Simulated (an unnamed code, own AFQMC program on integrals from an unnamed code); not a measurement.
# NH₄+ (singlet): AFQMC on the coupled-cluster ladder, cc-pVDZ, part 2 of 2

unnamed code, Gaussian basis, and an in-house AFQMC program on its integrals; all values are calculated; cc-pVDZ, frozen cores. Earlier steps stand in the parts before.

### Step 13. Phaseless AFQMC, CISD trial on RHF (settings varied)

It reads the integrals that the CCSD(T) run on this determinant wrote.

Run with:

```bash
> afqmc ham --method phaseless --trial cisd --walkers 10 --populations 1 --least-time 40 --time-step 0.01 --steps-per-block 10 --equilibration-blocks 100 --max-blocks 600 --target-error 0.00068 --factor-cut 0.0001 --seed 4469 --taylor-order 4
```

The program printed:

```text
orbitals 33  electrons 4 4  factors 217 of 304
reference energy -56.54501618 Eh
CCSD correlation -0.20377656 Eh in 7 cycles, weight of the determinant in the CISD state 0.9383
energy of the start -56.748793 Eh
 block  time / (1/Eh)  mean weight  energy / Eh
     1     0.100  1.0103  -56.747249
     2     0.200  1.0095  -56.750078
     3     0.300  1.0008  -56.751425
     4     0.400  1.0005  -56.751153
     5     0.500  0.9920  -56.750725
     6     0.600  1.0054  -56.753409
     7     0.700  1.0048  -56.749506
     8     0.800  0.9977  -56.747953
     9     0.900  1.0062  -56.749213
    10     1.000  0.9996  -56.748654
    15     1.500  0.9977  -56.748738
    29     2.900  0.9873  -56.749881
    43     4.300  0.9957  -56.750505
    57     5.700  1.0023  -56.747524
    71     7.100  0.9983  -56.761698
    85     8.500  1.0055  -56.750166
    99     9.900  0.9980  -56.750555
   113    11.300  1.0076  -56.756025
   127    12.700  1.0053  -56.748139
   141    14.100  1.0028  -56.750966
   155    15.500  1.0067  -56.749787
   169    16.900  0.9918  -56.751935
   183    18.300  1.0059  -56.749648
   197    19.700  1.0057  -56.748666
   211    21.100  0.9953  -56.751174
   225    22.500  0.9996  -56.772876
   239    23.900  0.9988  -56.756397
   253    25.300  0.9947  -56.749399
   267    26.700  1.0013  -56.766025
   281    28.100  0.9980  -56.755261
   295    29.500  0.9982  -56.750936
   309    30.900  0.9901  -56.750264
   323    32.300  1.0114  -56.748867
   337    33.700  1.0098  -56.753121
   351    35.100  1.0006  -56.751512
   365    36.500  1.0073  -56.756113
   379    37.900  1.0096  -56.753730
   393    39.300  1.0012  -56.757324
   407    40.700  0.9896  -56.748797
   421    42.100  0.9944  -56.753839
   435    43.500  1.0004  -56.749010
   449    44.900  1.0060  -56.750519
   463    46.300  1.0024  -56.749078
   477    47.700  0.9933  -56.773018
   491    49.100  1.0021  -56.750435
   505    50.500  1.0108  -56.749137
   519    51.900  0.9959  -56.761018
   533    53.300  0.9977  -56.747196
   547    54.700  0.9986  -56.748295
   561    56.100  0.9862  -56.748673
   575    57.500  0.9976  -56.753226
   589    58.900  1.0074  -56.761347
blocks merged  error / Eh  count
     1  0.000425  490
     2  0.000510  245
     4  0.000611  122
     8  0.000671  61
    16  0.000654  30
    32  0.000711  15
energy -56.754168 +/- 0.000671 Eh
```

Energy -1544.3596 ± 0.0182 eV. Caveats: constraint bias not in the error.

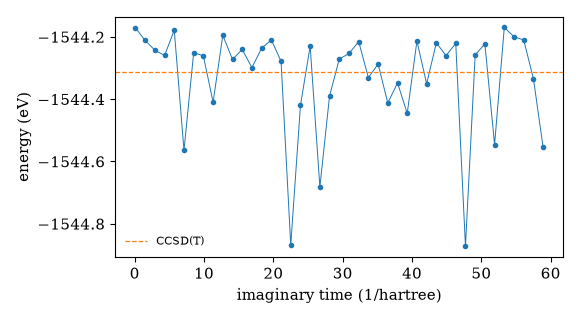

Block energies along the walk.

### Step 14. Phaseless AFQMC, single-determinant trial on RHF (settings varied)

It reads the integrals that the CCSD(T) run on this determinant wrote.

Run with:

```bash
> afqmc ham --method phaseless --trial hf --walkers 40 --populations 1 --least-time 40 --time-step 0.02 --steps-per-block 25 --equilibration-blocks 6 --max-blocks 5 --target-error 0.00068 --factor-cut 1e-05 --seed 816 --taylor-order 4
```

The program printed:

```text
orbitals 33  electrons 4 4  factors 258 of 304
reference energy -56.54501618 Eh
CCSD correlation -0.20377826 Eh in 7 cycles, weight of the determinant in the CISD state 0.9383
energy of the start -56.545016 Eh
 block  time / (1/Eh)  mean weight  energy / Eh
     1     0.500  1.0069  -56.672382
     2     1.000  0.9954  -56.721836
     3     1.500  1.0058  -56.699566
     4     2.000  1.0057  -56.724880
     5     2.500  0.9989  -56.764259
     6     3.000  1.0119  -56.735743
     7     3.500  1.0048  -56.692834
     8     4.000  0.9994  -56.725279
     9     4.500  1.0232  -56.845996
    10     5.000  0.9947  -56.722738
    11     5.500  0.9948  -56.767212
no energy: too few blocks
```

No energy. The run doesn't count as converged.

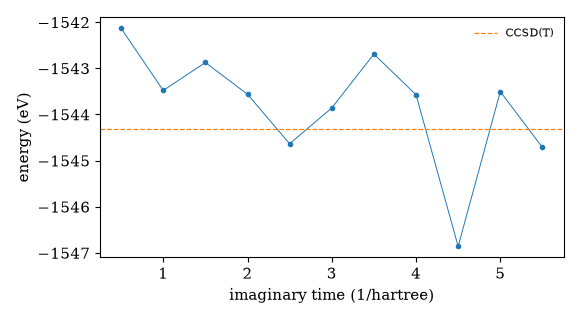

Block energies along the walk.

### Step 15. UHF

Contents of in.yaml:

```yaml
crystal:
  periodic: [false, false, false]
  atoms:
    - {symbol: N, position_ang: [0.000000, 0.000000, 0.000000]}
    - {symbol: H, position_ang: [0.590343, 0.592302, 0.590214]}
    - {symbol: H, position_ang: [-0.592921, -0.588246, 0.591684]}
    - {symbol: H, position_ang: [-0.588983, 0.589598, -0.594267]}
    - {symbol: H, position_ang: [0.591561, -0.593654, -0.587631]}
basis:
  gaussian: {orbitals: cc-pVDZ}
total_charge: 1
magnetization: {spin_polarized: true, initial_magnetization: 0}
hamiltonian: {xc: hf}
output: {orbitals: {seedname: orbitals}}
```

Run with:

```bash
> dft run in.yaml --threads 1 --pin off --events-out ev --progress --plain --max-ram 1843MiB
```

The program printed:

```text
Functional definition: HF
  name "HF"
  cite "Fock, Z. Phys. 61, 126 (1930) doi:10.1007/BF01340294"
  parent pbe
  exchange = exact_x
  correlation = 0
304 factors; integrals over basis functions are off by at most 1.3e-3 eV
mean field evaluation 1: about -1534.8945 eV, gradient 3.2e1 eV
mean field evaluation 2: about -1534.8940 eV, gradient 3.2e1 eV
mean field evaluation 4: about -1538.6566 eV, gradient 1.2e0 eV
mean field evaluation 8: about -1538.6683 eV, gradient 6.2e-6 eV
mean field -1538.66827547 eV, -56.5450161766 hartree, gradient 1.1e-5 eV, S^2 0.000000; 0 other end points of the search recorded, 0 dependent functions left out
reference -1538.66827547 eV, -56.5450161766 hartree; 5, 5 occupied and 29, 29 virtual orbitals, 304 factors
Total energy: -1538.66827547 eV, -56.5450161766 hartree
```

Wall time 0.12 s (1 thread of Arm Neoverse V1, shared host).

From the report: ⟨S²⟩ of the determinant 0.000 (pure singlet: 0.00).

### Step 16. All levels side by side

On the RHF determinant, counted from CCSDT(Q) (a yardstick, not exact):

```csv
level,energy (eV),from CCSDT(Q) (meV),statistical error (meV)
HF,-1538.6683,+5659.4,
MP2,-1543.7173,+610.3,
CCSD,-1544.2134,+114.3,
CCSD(T),-1544.3132,+14.4,
CCSDT(Q),-1544.3276,0.0,
"Phaseless AFQMC, CISD trial, step 0.005, 90 walkers",-1544.3239,+3.7,5.7
"Phaseless AFQMC, single-determinant trial, step 0.005, 180 walkers",-1544.2286,+99.1,43.1
"Free-projection AFQMC, CISD trial, step 0.03, 90 walkers",-1544.3313,-3.7,13.4
"Phaseless AFQMC, CISD trial, step 0.01, 10 walkers",-1544.3596,-31.9,18.2
```

The functionals' totals stand on their own zeros and serve differences with other points: PBE -1546.206 eV; r2SCAN -1547.369 eV; PBE0 -1546.497 eV; B3LYP -1548.315 eV; wB97M-V -1547.244 eV; B2PLYP -1546.622 eV.

### Step 17. What came out

This closing draws on all 2 parts.

| quantity | value |
| --- | --- |
| CCSD(T) on RHF from CCSDT(Q) | +14.4 meV |
| Phaseless AFQMC, CISD trial on RHF from CCSDT(Q) | +3.7 ± 5.7 meV |
| Phaseless AFQMC, single-determinant trial on RHF from CCSDT(Q) | +99.1 ± 43.1 meV |
| Free-projection AFQMC, CISD trial on RHF from CCSDT(Q) | -3.7 ± 13.4 meV |

What this shows: On RHF the phaseless walk with the CISD trial lies +3.7 meV from CCSDT(Q), within three error bars. Free projection has no constraint; at the last time it gives -3.7 ± 13.4 meV. Error bars are statistical and leave out the constraint, the time step and what remains of the start.
